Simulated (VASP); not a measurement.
# ErBi: crystal structure

ErBi (space group Fm3̄m, No. 225); a = 6.238 Å. Cell and atoms were relaxed with r²SCAN+U with rVV10 dispersion in VASP.

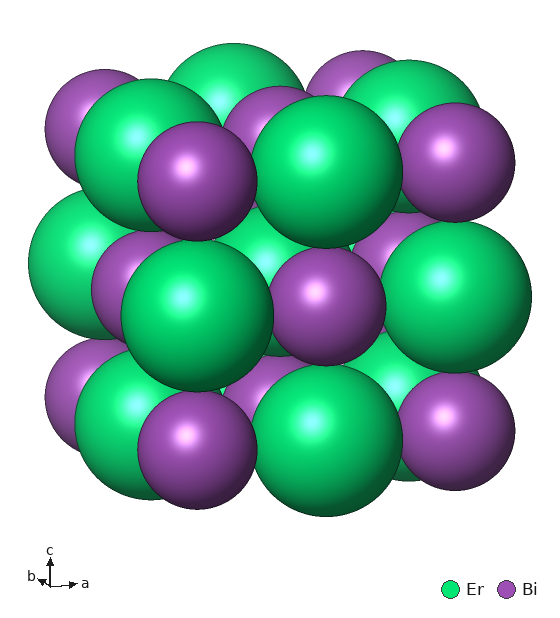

Balls are drawn so that nearest neighbours touch.

Around each Er lie six Bi, at the corners of a regular octahedron, 3.12 Å away. Around each Bi lie six Er, at the corners of a regular octahedron, 3.12 Å away.

With 4 formula units in a cell of 242.7 Å³ the density is 10.30 g/cm³. The relaxed cell's volume is 2.5 % larger than the measured one.

Run time: 6.9 min on 4 MPI ranks of Intel Xeon Platinum 8488C (Sapphire Rapids), shared host (VASP, cell relaxation, r2SCAN+U+rVV10, spin-polarised, ErBi, 2 atoms, k-mesh 6×6×6, cutoff 460 eV).
